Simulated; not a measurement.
# ZnInGaO4 (R3m): bands and screening cutoff converge together

Can the band sum of G0W0 be converged at a fixed screening cutoff? A test on ZnInGaO4 (R3m).

Calculated with an electronic-structure code; G0W0 on PBE, plane waves, PAW; PAW set soft_1.

### 1. The structure

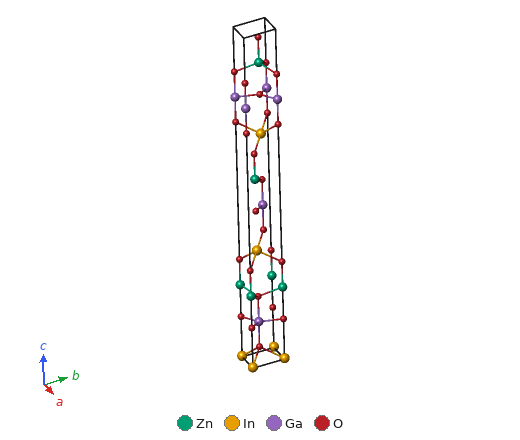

The starting structure, seen slightly off an axis (zinc teal, indium orange, gallium purple, oxygen red). This picture shows the conventional cell, with its axes. Bonds to atoms that aren't drawn are left out. Some periodic images of atoms are drawn too.

The cell and positions are those that the Materials Project relaxed with its own functionals (PBE, PBE+U or r2SCAN), kept fixed.

### 2. 68 empty bands, screening to 50 eV

G0W0 replaces the xc potential by the self-energy, built once from these orbitals. Only a window of levels is corrected, while the sums run over the empty bands that the input names. This step takes PAW set soft_1 files.

Contents of input.yaml:

```yaml
crystal:
  lattice:
    - [1.6803268679, 0.9701371695, 8.713405462]
    - [-1.6803268679, 0.9701371695, 8.713405462]
    - [0.0, -1.940274339, 8.713405462]
  atoms:
    - { symbol: Zn, position: [0.218382, 0.218382, 0.218382] }
    - { symbol: In, position: [0.002768, 0.002768, 0.002768] }
    - { symbol: Ga, position: [0.787034, 0.787034, 0.787034] }
    - { symbol: O, position: [0.295143, 0.295143, 0.295143] }
    - { symbol: O, position: [0.711358, 0.711358, 0.711358] }
    - { symbol: O, position: [0.121717, 0.121717, 0.121717] }
    - { symbol: O, position: [0.863599, 0.863599, 0.863599] }
kpoints:
  mp_grid: { grid: [4, 4, 4] }
hamiltonian:
  xc: pbe
  pseudopotentials: { kind: paw, paw: { folder: soft_1 } }
scf:
  occupations: { method: fixed }
gw:
  n_empty_bands: 68
  ecut_chi: 50
  qp_bands: [v2, c2]
  qp_kpoints: band_edges
  screening: { model: contour_deformation }
```

Run with:

```console
$ dft run input.yaml --threads 2 --pin off --max-ram 92160MiB --backend cuda --events-out ev --progress --plain --runs-dir out --devices 1 --max-vram 13GiB
```

Numbers of over 12 decimals in the logs are rounded to 6 here.

What it wrote:

```text
GPUs: using 1 of 1 available (devices: 1).
Engine: dft, x86_64-unknown-linux-gnu
Pseudopotentials: kind: paw
Pseudopotential: Zn, paw, valence charge 12, recommended cutoff 420 eV (normal), soft_1/Zn.paw
Pseudopotential: In, paw, valence charge 13, recommended cutoff 420 eV (normal), soft_1/In.paw
Pseudopotential: Ga, paw, valence charge 13, recommended cutoff 420 eV (normal), soft_1/Ga.paw
Pseudopotential: O, paw, valence charge 6, recommended cutoff 420 eV (normal), soft_1/O.paw
Functional definition: PBE
  parameter kappa = 0.804
  parameter beta = 0.066725
  exchange = pbe_x(kappa = kappa, mu = beta*pi^2/3)
  correlation = pbe_c(beta = beta)
device memory: the entry about to start is reckoned to put 3.0 GiB on a device that reports 41.6 GiB free (of which the cap on the GPU budget leaves the run 13.0 GiB)
GPU FFT provider: cuFFT
GPU libraries: cuBLAS 13.8.2, cuFFT 12.4.0, cuSOLVER 12.3.4
Crystal: 7 atoms, lattice volume = 85.225 Å³
Basis set: ecut = 420 eV, 1667 PW (Γ)
Bands: 38, of which v1, the nominal top of the filled ones, is band 31 counted from 1 (30 counted from 0)
Symmetry: 6 space group operations
Space group: R3m (ITA 160), of the structure as read, at distance tolerance 4.4e-5 Å
k-points: 13 of 64 (time reversal used)
Non-local potential: Zn, projectors of the file, l = 0: 2, l = 1: 2, l = 2: 3, l = 3: 1
Non-local potential: In, projectors of the file, l = 0: 2, l = 1: 2, l = 2: 2, l = 3: 1
Non-local potential: Ga, projectors of the file, l = 0: 2, l = 1: 2, l = 2: 3, l = 3: 1
Non-local potential: O, projectors of the file, l = 0: 2, l = 1: 2, l = 2: 1
PAW form: soft (Blöchl's): semilocal exchange-correlation on the pseudo side does not see the compensation charge
PAW one-centre angular grid: Zn, 590 points (default); XC on 64 Gauss nodes
PAW one-centre angular grid: In, 590 points (default); XC on 64 Gauss nodes
PAW one-centre angular grid: Ga, 590 points (default); XC on 64 Gauss nodes
PAW one-centre angular grid: O, 110 points (default); XC on 64 Gauss nodes
Initial density: superposition of atomic densities (chi_scale 0.1, normalization cell, long waves kept (reshape's long-wave potential 0.53 eV rms))
Initial wavefunctions: pseudopotential atomic-orbital guess
GPU buffer pool allocated for 216000 grid points (all kernels)
GPU transforms: local potential and band sums: pruned to the plane-wave sphere, on 60×60×60
Functional: x = pbe(κ = 0.804, μ = 0.219515), c = pbe(β = 0.066725)
SCF iter   1: F=—  HF=-14972.637961 eV  |F-HF|=—  |Δ(HF+E_count)|=         —  Δρ=9.65e-2  dr2=4.80e0  ethr=3.10e-3  ⟨swp⟩=4.9  Hψ=1668  notcnv=0  defer=63
preconditioner: auto → Resta (q_TF=auto, 2.587 Å⁻¹)  ε∞=4.8  [insulator: Δε(μ)=1.531 eV  Ē_g=16.275 eV  n_scr=30 (ndim 8)  ℏωp=31.7 eV  f_vac=0.002  ε∞_Penn≈4.8]
SCF iter   2: F=—  HF=-14971.452091 eV  |F-HF|=—  |Δ(HF+E_count)|=    1.19e0  Δρ=3.80e-2  dr2=8.67e-1  ethr=3.10e-3  ⟨swp⟩=2.0  Hψ=993  notcnv=0  defer=47
SCF iter   3: F=—  HF=-14971.200249 eV  |F-HF|=—  |Δ(HF+E_count)|=   2.52e-1  Δρ=1.84e-2  dr2=2.30e-1  ethr=1.40e-3  ⟨swp⟩=2.0  Hψ=839  notcnv=0  defer=65
SCF iter   4: F=—  HF=-14971.143492 eV  |F-HF|=—  |Δ(HF+E_count)|=   5.68e-2  Δρ=6.82e-3  dr2=2.88e-2  ethr=3.70e-4  ⟨swp⟩=2.0  Hψ=747  notcnv=0  defer=65
SCF iter   5: F=—  HF=-14971.156945 eV  |F-HF|=—  |Δ(HF+E_count)|=   1.35e-2  Δρ=4.21e-3  dr2=9.38e-3  ethr=4.65e-5  ⟨swp⟩=2.0  Hψ=984  notcnv=0  defer=65
SCF iter   6: F=—  HF=-14971.156675 eV  |F-HF|=—  |Δ(HF+E_count)|=   2.70e-4  Δρ=1.13e-3  dr2=9.21e-4  ethr=1.51e-5  ⟨swp⟩=2.0  Hψ=864  notcnv=0  defer=65
SCF iter   7: F=—  HF=-14971.157048 eV  |F-HF|=—  |Δ(HF+E_count)|=   3.73e-4  Δρ=6.33e-4  dr2=2.66e-4  ethr=1.49e-6  ⟨swp⟩=2.0  Hψ=856  notcnv=0  defer=65
SCF iter   8: F=—  HF=-14971.157269 eV  |F-HF|=—  |Δ(HF+E_count)|=   2.22e-4  Δρ=3.42e-4  dr2=7.89e-5  ethr=4.29e-7  ⟨swp⟩=2.0  Hψ=896  notcnv=0  defer=65
[...]
k-point 1: bands = [... 27 lower, 7.0233, 7.0622, 7.3796, 7.4463, 11.4610, 12.7616, 13.6027, 15.1868, ... 3 higher]
  k-point 2: bands = [... 27 lower, 6.7318, 6.7631, 7.3092, 7.5618, 12.9316, 13.5715, 14.3035, 14.9752, ... 3 higher]
  k-point 12: bands = [... 27 lower, 7.0391, 7.0391, 7.8255, 7.8255, 10.2727, 10.6376, 12.9562, 13.8565, ... 3 higher]
--- G₀W₀: contour deformation, 6 samples at zero and on the imaginary axis and 2 off it, 64 q-points, 68 empty bands' worth ---
  eigenvalues of the whole cell's RPA ε∞ on this k-mesh (on a slab, of 1 + 4πα/V) = 5.0943, 5.8082, 5.8082; static W/v taken at q = 0 is 0.147613
  bands read: the sum over 99 bands ends inside a degenerate multiplet in 1 slot, whose members it reads at an even weight; the widest, k=12: bands 99 to 100 (counted from 1) at 1/2 each
  gw.qp_kpoints: band_edges: 13 of 13 stored k-points solved, in 1 pass; an edge of the gap read off the rows below is read off those points alone
  `?` marks the rows in doubt; gw_qp.tsv's column doubts and the gw_qp event give each row's grounds
    ik  band        ε_KS         Σx   Σc(E_QP)       V_xc       Z   E_QP_lin       E_QP  E_QP is
     0    30      7.8275   -33.5051     5.5833   -26.9895  0.7356     6.7838     6.8951  root ?
     0    31      7.8275   -33.5051     5.5833   -26.9895  0.7356     6.7838     6.8951  root ?
     0    32      8.8890   -11.6767    -2.9858   -15.3273  0.8047     9.5777     9.5538  root
     0    33     12.0206   -13.7843    -3.2521   -18.3136  0.7611    13.2249    13.2979  root
     1    30      7.3796   -29.4474     5.3871   -23.4265  0.7298     6.7205     6.7458  root
     1    31      7.4463   -31.5456     5.4347   -25.3067  0.7314     6.5878     6.6421  root ?
     1    32     11.4610   -13.2887    -3.0121   -17.5529  0.7787    12.6054    12.7131  root ?
     1    33     12.7616   -12.1480    -3.6667   -17.1724  0.7700    14.0446    14.1193  root
     2    30      7.3092   -28.5727     5.1239   -23.0003  0.7289     6.8505     6.8607  root
     2    31      7.5618   -30.5581     5.3658   -24.5129  0.7341     6.8528     6.8824  root
     2    32     12.9316   -10.3977    -3.7820   -15.4425  0.7883    14.0917    14.1945  root ?
     2    33     13.5715   -11.9789    -3.9004   -17.3654  0.7725    14.9936    15.0576  root
     3    30      7.3859   -28.6424     5.3166   -22.7920  0.7292     6.8363     6.8521  root
     3    31      7.4780   -31.1781     5.3692   -25.0556  0.7319     6.6820     6.7247  root
     3    32     11.4557   -13.0305    -3.0675   -17.3383  0.7799    12.5873    12.6960  root ?
     3    33     12.6137   -12.3441    -3.5406   -17.2149  0.7710    13.8602    13.9439  root
     4    30      7.0521   -28.4797     5.1555   -22.7881  0.7297     6.4996     6.5160  root
     4    31      7.5157   -29.9736     5.3596   -23.9954  0.7320     6.8742     6.8971  root
     4    32     13.5187   -13.6263    -3.8014   -19.0663  0.7634    15.1204    15.1573  root
     4    33     14.2212   -11.6938    -4.0897   -17.3150  0.7665    15.6897    15.7527  root
[...]
6    30      7.0434   -31.6563     5.6792   -25.0739  0.7270     6.0471     6.1403  root ?
[...]
7    30      7.8264   -33.4846     5.5796   -26.9737  0.7356     6.7846     6.8952  root ?
     7    31      7.8264   -33.4846     5.5796   -26.9737  0.7356     6.7846     6.8952  root ?
[...]
7    33     11.4538   -13.7903    -2.9564   -17.8934  0.7611    12.5080    12.6006  root ?
     8    30      7.4602   -31.3627     5.4018   -25.1811  0.7317     6.6322     6.6805  root ?
[...]
8    32     11.7145   -13.5053    -3.0706   -17.8650  0.7749    12.9025    13.0036  root ?
[...]
10    32     11.7387   -13.0539    -3.1802   -17.5063  0.7768    12.9098    13.0110  root ?
    10    33     12.2131   -12.5416    -3.3391   -17.1574  0.7729    13.3957    13.4898  root
    11    30      7.0121   -29.1047     5.2405   -23.2322  0.7294     6.3548     6.3802  root
    11    31      7.5315   -30.0490     5.2949   -24.1459  0.7332     6.9015     6.9233  root
    11    32     13.5348   -13.6395    -3.8126   -19.0909  0.7632    15.1381    15.1736  root
    11    33     14.2237   -11.8675    -4.0856   -17.4974  0.7653    15.7060    15.7680  root
    12    30      7.8255   -33.4640     5.5759   -26.9578  0.7356     6.7854     6.8952  root ?
    12    31      7.8255   -33.4640     5.5759   -26.9578  0.7356     6.7854     6.8952  root ?
    12    32     10.2727   -14.5391    -2.5789   -17.9471  0.7699    11.1664    11.1017  root ?
    12    33     10.6376   -13.4479    -2.8729   -17.1315  0.7701    11.5205    11.4483  root ?
[key lines of the parts left out:]
SCF converged after 12 iterations
Free energy (F): -14971.157291 eV
Fermi energy:    7.827451 eV
```

Wall time 15 s (1 × NVIDIA H100 80GB HBM3 (shared by 6 runs) with 2 threads of AMD EPYC 7R13 (Zen 3), shared host); peak memory 1.1 GiB.

This step gave:

- bands summed: 99
- RPA ε∞ on this mesh (eigenvalues): 5.094, 5.808, 5.808
- plane waves in the screening matrix: 59
- q-points in the mesh: 64
- G0W0 gap on the mesh: 2.617 eV
- k of the valence top: 0, -0.5, -0.5
- k of the conduction bottom: 0, 0, 0
- starting gap on the mesh: 1.062 eV
- Z at the valence top: 0.7301
- Z at the conduction bottom: 0.8047
- least direct G0W0 gap on the computed points: 2.659 eV

The gap on the mesh goes from 1.06 eV to 2.62 eV, a correction of +1.56 eV, though a band edge has moved to another state.

### 3. 355 empty bands, screening to 50 eV

Changes to input.yaml since step 2:

```diff
@@ -21,3 +21,3 @@
 gw:
-  n_empty_bands: 68
+  n_empty_bands: 355
   ecut_chi: 50
```

What it wrote:

```text
GPUs: using 1 of 1 available (devices: 1).
[...]
GPU FFT provider: cuFFT
GPU libraries: cuBLAS 13.8.2, cuFFT 12.4.0, cuSOLVER 12.3.4
Crystal: 7 atoms, lattice volume = 85.225 Å³
Basis set: ecut = 420 eV, 1667 PW (Γ)
Bands: 38, of which v1, the nominal top of the filled ones, is band 31 counted from 1 (30 counted from 0)
Symmetry: 6 space group operations
[...]
k-points: 13 of 64 (time reversal used)
[...]
11    33     14.2237   -11.8675    -4.6598   -17.4974  0.7678    15.3247    15.1938  root ?
    12    30      7.8255   -33.4640     5.2765   -26.9578  0.7383     6.6297     6.5958  root ?
    12    31      7.8255   -33.4640     5.2765   -26.9578  0.7383     6.6297     6.5958  root ?
    12    32     10.2727   -14.5391    -2.8606   -17.9471  0.7722    10.8376    10.8200  root
    12    33     10.6376   -13.4479    -3.1440   -17.1315  0.7696    11.2007    11.1773  root
[key lines of the parts left out:]
SCF converged after 12 iterations
Free energy (F): -14971.157291 eV
Fermi energy:    7.827451 eV
```

Wall time 28 s (1 × NVIDIA H100 80GB HBM3 (shared by 6 runs) with 2 threads); peak memory 1.4 GiB; 42 s of CPU time.

This step gave:

```
bands summed                                 : 386
RPA ε∞ on this mesh (eigenvalues)            : 5.144, 5.849, 5.849
plane waves in the screening matrix          : 59
G0W0 gap on the mesh                         : 2.469 eV
k of the valence top                         : 0.25, -0.5, -0.25
k of the conduction bottom                   : 0, 0, 0
starting gap on the mesh                     : 1.062 eV
least direct G0W0 gap on the computed points : 2.634 eV
```

Against the run with 4×4×4 mesh, 68 empty bands, screening to 50 eV, PAW set soft_1 files, the gap moves by −0.15 eV.

### 4. 193 empty bands, screening to 100 eV

Another rung: the empty bands reach about as high as the screening cutoff, so the two stay in balance.

Changes to input.yaml since step 3:

```diff
@@ -21,4 +21,4 @@
 gw:
-  n_empty_bands: 355
-  ecut_chi: 50
+  n_empty_bands: 193
+  ecut_chi: 100
   qp_bands: [v2, c2]
```

What it wrote:

```text
GPUs: using 1 of 1 available (devices: 1).
[...]
GPU FFT provider: cuFFT
GPU libraries: cuBLAS 13.8.2, cuFFT 12.4.0, cuSOLVER 12.3.4
Crystal: 7 atoms, lattice volume = 85.225 Å³
Basis set: ecut = 420 eV, 1667 PW (Γ)
Bands: 38, of which v1, the nominal top of the filled ones, is band 31 counted from 1 (30 counted from 0)
Symmetry: 6 space group operations
[...]
k-points: 13 of 64 (time reversal used)
[...]
11    33     14.2237   -11.8675    -4.4683   -17.4974  0.7622    15.3702    15.3853  root ?
    12    30      7.8255   -33.4640     5.6366   -26.9578  0.7290     6.8849     6.9559  root ?
    12    31      7.8255   -33.4640     5.6366   -26.9578  0.7290     6.8849     6.9559  root ?
    12    32     10.2727   -14.5391    -2.7695   -17.9471  0.7659    10.9390    10.9111  root
    12    33     10.6376   -13.4479    -3.0385   -17.1315  0.7634    11.3227    11.2827  root
[key lines of the parts left out:]
SCF converged after 12 iterations
Free energy (F): -14971.157291 eV
Fermi energy:    7.827451 eV
```

It took 21 s on 1 × NVIDIA H100 80GB HBM3 (shared by 6 runs) with 2 threads; peak memory 1.3 GiB.

The G0W0 gap on the mesh is 2.439 eV.

### 5. 1005 empty bands, screening to 100 eV

Changes to input.yaml since step 4:

```diff
@@ -21,3 +21,3 @@
 gw:
-  n_empty_bands: 193
+  n_empty_bands: 1005
   ecut_chi: 100
```

What it wrote:

```text
GPUs: using 1 of 1 available (devices: 1).
[...]
GPU FFT provider: cuFFT
GPU libraries: cuBLAS 13.8.2, cuFFT 12.4.0, cuSOLVER 12.3.4
Crystal: 7 atoms, lattice volume = 85.225 Å³
Basis set: ecut = 420 eV, 1667 PW (Γ)
Bands: 38, of which v1, the nominal top of the filled ones, is band 31 counted from 1 (30 counted from 0)
Symmetry: 6 space group operations
[...]
k-points: 13 of 64 (time reversal used)
[...]
11    33     14.2237   -11.8675    -4.7735   -17.4974  0.7616    15.1462    15.0801  root ?
    12    30      7.8255   -33.4640     5.5532   -26.9578  0.7293     6.7518     6.8724  root ?
    12    31      7.8255   -33.4640     5.5532   -26.9578  0.7293     6.7518     6.8724  root ?
    12    32     10.2727   -14.5391    -2.9374   -17.9471  0.7659    10.7552    10.7432  root
    12    33     10.6376   -13.4479    -3.1945   -17.1315  0.7637    11.1449    11.1267  root
[key lines of the parts left out:]
SCF converged after 12 iterations
Free energy (F): -14971.157291 eV
Fermi energy:    7.827451 eV
```

The job ended after 87 s (1 × NVIDIA H100 80GB HBM3 (shared by 6 runs) with 2 threads; peak memory 2.2 GiB; 2.4 min of CPU time).

The G0W0 gap on the mesh is 2.346 eV.

### 6. 68 empty bands, screening to 150 eV

Changes to input.yaml since step 5:

```diff
@@ -21,4 +21,4 @@
 gw:
-  n_empty_bands: 1005
-  ecut_chi: 100
+  n_empty_bands: 68
+  ecut_chi: 150
   qp_bands: [v2, c2]
```

What it wrote:

```text
GPUs: using 1 of 1 available (devices: 1).
[...]
GPU FFT provider: cuFFT
GPU libraries: cuBLAS 13.8.2, cuFFT 12.4.0, cuSOLVER 12.3.4
Crystal: 7 atoms, lattice volume = 85.225 Å³
Basis set: ecut = 420 eV, 1667 PW (Γ)
Bands: 38, of which v1, the nominal top of the filled ones, is band 31 counted from 1 (30 counted from 0)
Symmetry: 6 space group operations
[...]
k-points: 13 of 64 (time reversal used)
[...]
11    33     14.2237   -11.8675    -4.0145   -17.4974  0.7592    15.7878    15.8390  root
    12    30      7.8255   -33.4640     5.9005   -26.9578  0.7236     7.1980     7.2198  root
    12    31      7.8255   -33.4640     5.9005   -26.9578  0.7236     7.1980     7.2198  root
    12    32     10.2727   -14.5391    -2.4715   -17.9471  0.7616    11.3289    11.2091  root ?
    12    33     10.6376   -13.4479    -2.4951   -17.1315  0.7627    11.6967    11.8261  root ?
[key lines of the parts left out:]
SCF converged after 12 iterations
Free energy (F): -14971.157291 eV
Fermi energy:    7.827451 eV
```

Wall time 17 s (1 × NVIDIA H100 80GB HBM3 (shared by 6 runs) with 2 threads); peak memory 1.4 GiB; 16 s of CPU time.

The G0W0 gap on the mesh is 2.523 eV.

### 7. 355 empty bands, screening to 150 eV

Changes to input.yaml since step 6:

```diff
@@ -21,3 +21,3 @@
 gw:
-  n_empty_bands: 68
+  n_empty_bands: 355
   ecut_chi: 150
```

What it wrote:

```text
GPUs: using 1 of 1 available (devices: 1).
[...]
GPU FFT provider: cuFFT
GPU libraries: cuBLAS 13.8.2, cuFFT 12.4.0, cuSOLVER 12.3.4
Crystal: 7 atoms, lattice volume = 85.225 Å³
Basis set: ecut = 420 eV, 1667 PW (Γ)
Bands: 38, of which v1, the nominal top of the filled ones, is band 31 counted from 1 (30 counted from 0)
Symmetry: 6 space group operations
[...]
k-points: 13 of 64 (time reversal used)
[...]
11    33     14.2237   -11.8675    -4.7313   -17.4974  0.7609    15.2039    15.1222  root ?
    12    30      7.8255   -33.4640     5.5702   -26.9578  0.7263     6.7870     6.8895  root ?
    12    31      7.8255   -33.4640     5.5702   -26.9578  0.7263     6.7870     6.8895  root ?
    12    32     10.2727   -14.5391    -2.9032   -17.9471  0.7631    10.7914    10.7774  root
    12    33     10.6376   -13.4479    -3.1404   -17.1315  0.7617    11.2045    11.1808  root
[key lines of the parts left out:]
SCF converged after 12 iterations
Free energy (F): -14971.157291 eV
Fermi energy:    7.827451 eV
```

The job ended after 39 s (1 × NVIDIA H100 80GB HBM3 (shared by 6 runs) with 2 threads; peak memory 1.6 GiB; 57 s of CPU time).

The G0W0 gap on the mesh is 2.417 eV.

[end of part 1 of 2]

[Paths, hosts, dates, memory and timing lines, banners, echoed tables and standing remarks are left out of the program output.]

[Logs are printed without paths, hosts, clocks, repeated set-up lines and the standing remarks that a program may print on its own settings, such as how far it seeks lower states.]

[Runs of the session that timed out or met a known fault of the program may be left out.]

[Cells called generated may have been cut or substituted from an entry of the Crystallography Open Database or the Materials Project.]

[Hosts, paths, dates, database ids (printed as entryN), source tags and the programs' standing remarks are cut or masked in the printed files.]
